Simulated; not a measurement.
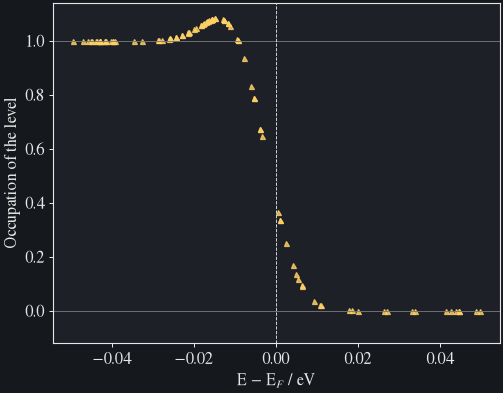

Occupations of the one-electron levels of the k mesh against their energy, from a run on DyCd, space group Pm-3m, 2 atoms in the cell, with the program.

Question: Name the smearing function and its width.

Answer: cold (Marzari-Vanderbilt) smearing with a width of 0.01 eV. The occupations overshoot 1 below the Fermi level (up to 1.08) but never turn negative, and they are not symmetric about it.

Cost: the run behind this (2 atoms in its input) took 4.8 s of wall time on one thread (processor not recorded). The program was a development build.
